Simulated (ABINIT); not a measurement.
# Dielectric calculation, with input and output: MoS2 (part 1 of 3)

System: MoS2 (3 atoms in the cell).
Method: Kohn-Sham DFT of a periodic cell, LDA, HGH LDA, no spin polarisation (ABINIT 10.8.3).

The structure derives from an entry of the Crystallography Open Database.

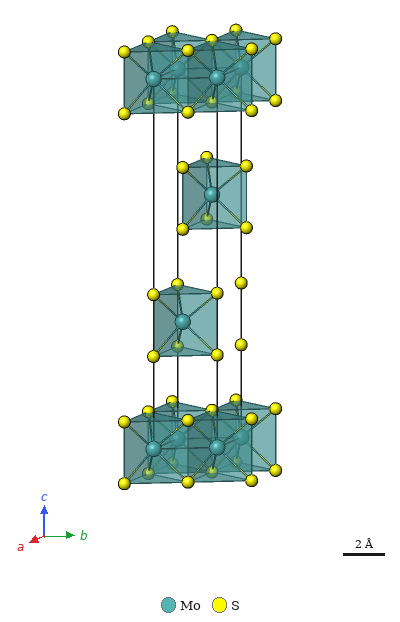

**Figure 1.** The structure (polyhedral view of the cell 3 times as large as that of the calculation, set on its symmetry axes, seen slightly off an axis; polyhedra are completed across the faces of the cell). An atom can appear more than once, as a periodic image.

**Input**
```
# Datasets
ndtset 3

# Pseudopotentials
pp_dirpath "./"
pseudos "Mo.hgh, S.hgh"

# Structure
acell 6.4149071181 6.4149071181 6.414907118 Angstrom
rprim
     0.2463013058     0.1422021252     0.9587044499
    -0.2463013058     0.1422021252     0.9587044499
     0.0000000000    -0.2844042504     0.9587044499
ntypat 2
znucl 42 16
natom 3
typat 1 2 2
xred
            0.0            0.0            0.0
   0.4170000000   0.4170000000   0.4170000000
            1/4            1/4            1/4

# Plane-wave basis
ecut 32.0

# k points
ngkpt 6 6 6
nshiftk 1
shiftk 0.0 0.0 0.0

# Exchange and correlation
ixc 7

# Bands and occupations
nband 9
occopt 1

# SCF cycle
nstep 80
diemac 6.0

# Output
prteig 0
prtebands 0
prtwf 0
prtden 0
prtpot 0

# Dataset 1: ground state
kptopt1 1
tolvrs1 1.0e-15
prtwf1 1

# Dataset 2: derivatives of the wave functions by k
iscf2 -3
rfelfd2 2
rfdir2 1 1 1
getwfk2 1
kptopt2 2
nqpt2 1
qpt2 0.0 0.0 0.0
tolwfr2 1.0e-18
prtwf2 1

# Dataset 3: response at q = 0 to electric field
rfelfd3 3
rfdir3 1 1 1
getwfk3 1
getddk3 2
kptopt3 2
nqpt3 1
qpt3 0.0 0.0 0.0
tolvrs3 1.0e-9
```

**File mrgddb.in**
```
merged_DDB
MoS2
2
runo_DS1_DDB
runo_DS3_DDB
```

**File anaddb.abi**
```
ddb_filepath "merged_DDB"
output_file "anaddb.abo"
outdata_prefix "ana"
asr 1
chneut 1
dipdip 1
dieflag 2
enunit 0
```

Hardware: 4 threads of Intel Xeon (Sapphire Rapids), 32 GiB of memory available, shared host.

Run as:
```bash
mpirun --bind-to none -np 4 abinit run.abi > log 2>&1
mrgddb < mrgddb.in > mrgddb.log 2>&1
anaddb anaddb.abi > anaddb.log 2>&1
```

**Output**
```
.Version 10.8.3 of ABINIT
 DATASET    1 : space group R3 m (#160); Bravais hR (rhombohedral)
================================================================================
 Values of the parameters that define the memory need for DATASET  1.
     intxc =       0    ionmov =       0      iscf =       7    lmnmax =       6
     lnmax =       6     mgfft =      64  mpssoang =       3    mqgrid =    3001
     natom =       3  nloc_mem =       1    nspden =       1   nspinor =       1
    nsppol =       1      nsym =       6    n1xccc =       0    ntypat =       2
    occopt =       1   xclevel =       1
       mpw =        3120          nfft =      262144          nkpt =          32
================================================================================
================================================================================

 DATASET    2 : space group R3 m (#160); Bravais hR (rhombohedral)
================================================================================
 Values of the parameters that define the memory need for DATASET  2 (RF).
     intxc =       0      iscf =      -3    lmnmax =       6     lnmax =       6
     mgfft =      64  mpssoang =       3    mqgrid =    3001     natom =       3
  nloc_mem =       1    nspden =       1   nspinor =       1    nsppol =       1
      nsym =       6    n1xccc =       0    ntypat =       2    occopt =       1
   xclevel =       1
      nfft =      262144          nkpt =         112
================================================================================
================================================================================

 DATASET    3 : space group R3 m (#160); Bravais hR (rhombohedral)
================================================================================
 Values of the parameters that define the memory need for DATASET  3 (RF).
     intxc =       0      iscf =       7    lmnmax =       6     lnmax =       6
     mgfft =      64  mpssoang =       3    mqgrid =    3001     natom =       3
  nloc_mem =       1    nspden =       1   nspinor =       1    nsppol =       1
      nsym =       6    n1xccc =       0    ntypat =       2    occopt =       1
   xclevel =       1
      nfft =      262144          nkpt =         112
================================================================================
================================================================================

--------------------------------------------------------------------------------
------------- Echo of variables that govern the present computation ------------
--------------------------------------------------------------------------------
 -outvars: echo values of preprocessed input variables --------
            acell      1.2122417576E+01  1.2122417576E+01  1.2122417576E+01 Bohr
              amu      9.59400000E+01  3.20660000E+01
           diemac      6.00000000E+00
             ecut      3.20000000E+01 Hartree
           getddk1          0
           getddk2          0
           getddk3          2
           getwfk1          0
           getwfk2          1
           getwfk3          1
             iscf1          7
             iscf2         -3
             iscf3          7
                       outvar_i_n : Printing only first  50 k-points.
              ixc           7
           jdtset        1    2    3
                       outvar_i_n : Printing only first  50 k-points.
           kptopt1          1
           kptopt2          2
           kptopt3          2
         kptrlatt        6    0    0      0    6    0      0    0    6
          kptrlen      3.58292073E+01
            natom           3
            nband1          9
            nband2          9
            nband3          9
           ndtset           3
            ngfft          64      64      64
             nkpt1         32
             nkpt2        112
             nkpt3        112
             nqpt1          0
             nqpt2          1
             nqpt3          1
            nstep          80
             nsym           6
           ntypat           2
        optdriver1          0
        optdriver2          1
        optdriver3          1
           prtden           0
        prtebands           0
           prteig           0
            prtwf1          1
            prtwf2          1
            prtwf3          0
           rfelfd1          0
           rfelfd2          2
           rfelfd3          3
            rprim      2.4630130580E-01  1.4220212520E-01  9.5870444990E-01
                      -2.4630130580E-01  1.4220212520E-01  9.5870444990E-01
                       0.0000000000E+00 -2.8440425040E-01  9.5870444990E-01
          spgroup         160
           tolvrs1     1.00000000E-15
           tolvrs2     0.00000000E+00
           tolvrs3     1.00000000E-09
           tolwfr1     0.00000000E+00
           tolwfr2     1.00000000E-18
           tolwfr3     0.00000000E+00
            typat      1  2  2
                       outvars : Printing only first  50 k-points.
           xangst      0.0000000000E+00  0.0000000000E+00  0.0000000000E+00
                       4.7842516902E-17  1.1859794830E-11  7.6936499997E+00
                       0.0000000000E+00  7.1100996618E-12  4.6124999998E+00
            xcart      0.0000000000E+00  0.0000000000E+00  0.0000000000E+00
                       9.0409254119E-17  2.2411764139E-11  1.4538891408E+01
                       0.0000000000E+00  1.3436141089E-11  8.7163617554E+00
             xred      0.0000000000E+00  0.0000000000E+00  0.0000000000E+00
                       4.1700000000E-01  4.1700000000E-01  4.1700000000E-01
                       2.5000000000E-01  2.5000000000E-01  2.5000000000E-01
            znucl       42.00000   16.00000

================================================================================

 chkinp: Checking input parameters for consistency, jdtset=   1.

 chkinp: Checking input parameters for consistency, jdtset=   2.

 chkinp: Checking input parameters for consistency, jdtset=   3.

================================================================================
== DATASET  1 ==================================================================

--- !DatasetInfo
iteration_state: {dtset: 1, }
dimensions: {natom: 3, nkpt: 32, mband: 9, nsppol: 1, nspinor: 1, nspden: 1, mpw: 3120, }
cutoff_energies: {ecut:  32.0, pawecutdg:  -1.0, }
electrons: {nelect:   1.80000000E+01, charge:   0.00000000E+00, occopt:   1.00000000E+00, tsmear:   1.00000000E-02, }
meta: {optdriver: 0, ionmov: 0, optcell: 0, iscf: 7, paral_kgb: 0, }
...

 Exchange-correlation functional for the present dataset will be:
  LDA: Perdew-Wang 92 LSD fit to Ceperley-Alder data - ixc=7
  J.P.Perdew and Y.Wang, PRB 45, 13244 (1992)

 Real(R)+Recip(G) space primitive vectors, cartesian coordinates (Bohr,Bohr^-1):
 R(1)=  2.9857673  1.7238335 11.6218157  G(1)=  0.1674611  0.0966837  0.0286817
 R(2)= -2.9857673  1.7238335 11.6218157  G(2)= -0.1674611  0.0966837  0.0286817
 R(3)=  0.0000000 -3.4476671 11.6218157  G(3)=  0.0000000 -0.1933675  0.0286817
 Unit cell volume ucvol=  3.5890253E+02 bohr^3
 Angles (23,13,12)=  2.85174998E+01  2.85174998E+01  2.85174998E+01 degrees

 getcut: wavevector=  0.0000  0.0000  0.0000  ngfft=  64  64  64
         ecut(hartree)=     32.000   => boxcut(ratio)=   2.07333

--- Pseudopotential description ------------------------------------------------
- pspini: atom type   1  psp file is ./Mo.hgh
  42.00000   6.00000     10605                znucl, zion, pspdat
    3    1    2    0      2001   0.00000      pspcod,pspxc,lmax,lloc,mmax,r2well

 pspatm : COMMENT -
  the projectors are not normalized,
  so that the KB energies are not consistent with
  definition in PRB44, 8503 (1991).
  However, this does not influence the results obtained hereafter.

- pspini: atom type   2  psp file is ./S.hgh
  16.00000   6.00000     10605                znucl, zion, pspdat
    3    1    1    0      2001   0.00000      pspcod,pspxc,lmax,lloc,mmax,r2well

 pspatm : COMMENT -
  the projectors are not normalized,
  so that the KB energies are not consistent with
  definition in PRB44, 8503 (1991).
  However, this does not influence the results obtained hereafter.

   1.06980322E+03                                ecore*ucvol(ha*bohr**3)
--------------------------------------------------------------------------------

================================================================================

--- !BeginCycle
iteration_state: {dtset: 1, }
solver: {iscf: 7, nstep: 80, nline: 4, wfoptalg: 0, }
tolerances: {tolvrs: 1.00E-15, }
...

     iter   Etot(hartree)      deltaE(h)  residm     vres2
 ETOT  1  -28.343324351181    -2.834E+01 1.262E-01 1.134E+03
 ETOT  2  -28.312433698690     3.089E-02 9.127E-02 1.288E+04
 ETOT  3  -28.559729854286    -2.473E-01 4.606E-03 2.453E+03
 ETOT  4  -28.622505648669    -6.278E-02 1.636E-03 4.365E+01
 ETOT  5  -28.623608634500    -1.103E-03 5.073E-04 3.572E+00
 ETOT  6  -28.623642493229    -3.386E-05 1.876E-04 3.549E+00
 ETOT  7  -28.623747360731    -1.049E-04 6.314E-05 1.479E-02
 ETOT  8  -28.623752781292    -5.421E-06 2.813E-05 2.266E-03
 ETOT  9  -28.623754545603    -1.764E-06 8.991E-06 1.026E-03
 ETOT 10  -28.623755190592    -6.450E-07 4.215E-06 1.060E-04
 ETOT 11  -28.623755430581    -2.400E-07 1.339E-06 2.766E-05
 ETOT 12  -28.623755523330    -9.275E-08 6.391E-07 8.613E-07
 ETOT 13  -28.623755558913    -3.558E-08 2.028E-07 4.469E-06
 ETOT 14  -28.623755572982    -1.407E-08 9.759E-08 1.567E-07
 ETOT 15  -28.623755578400    -5.418E-09 3.102E-08 3.079E-07
 ETOT 16  -28.623755580533    -2.133E-09 1.495E-08 3.813E-08
 ETOT 17  -28.623755581361    -8.280E-10 4.763E-09 2.689E-08
 ETOT 18  -28.623755581688    -3.269E-10 2.295E-09 3.159E-09
 ETOT 19  -28.623755581814    -1.264E-10 7.327E-10 4.766E-09
 ETOT 20  -28.623755581864    -5.008E-11 3.530E-10 1.140E-09
 ETOT 21  -28.623755581883    -1.866E-11 1.129E-10 6.047E-10
 ETOT 22  -28.623755581891    -7.653E-12 5.429E-11 2.817E-11
 ETOT 23  -28.623755581894    -3.560E-12 1.743E-11 1.794E-11
 ETOT 24  -28.623755581895    -5.755E-13 8.361E-12 6.599E-12
 ETOT 25  -28.623755581895    -6.004E-13 2.690E-12 8.028E-13
 ETOT 26  -28.623755581896    -4.974E-13 1.289E-12 7.203E-12
 ETOT 27  -28.623755581896     2.132E-14 4.151E-13 3.190E-12
 ETOT 28  -28.623755581896    -1.066E-14 1.992E-13 2.209E-12
 ETOT 29  -28.623755581895     4.157E-13 6.394E-14 1.257E-13
 ETOT 30  -28.623755581896    -3.872E-13 3.074E-14 1.865E-13
 ETOT 31  -28.623755581896     1.990E-13 9.855E-15 5.100E-14
 ETOT 32  -28.623755581896    -4.974E-14 4.748E-15 1.485E-14
 ETOT 33  -28.623755581896     3.197E-14 1.522E-15 4.325E-15
 ETOT 34  -28.623755581896    -2.593E-13 7.315E-16 5.366E-15
 ETOT 35  -28.623755581895     5.613E-13 2.354E-16 1.316E-14
 ETOT 36  -28.623755581895     4.405E-13 1.132E-16 1.580E-15
 ETOT 37  -28.623755581895    -5.649E-13 3.621E-17 7.664E-16

 At SCF step   37       vres2   =  7.66E-16 < tolvrs=  1.00E-15 =>converged.

 Cartesian components of stress tensor (hartree/bohr^3)
  sigma(1 1)=  5.03056715E-05  sigma(3 2)= -3.02611740E-13
  sigma(2 2)=  5.03056723E-05  sigma(3 1)=  0.00000000E+00
  sigma(3 3)= -3.47927884E-05  sigma(2 1)=  0.00000000E+00
```

Cost: the ABINIT run behind this (3 atoms in its input) took 9.5 min of wall time on 4 MPI ranks of Intel Xeon Platinum 8488C (Sapphire Rapids). The machine was shared with other jobs, which can slow a run.
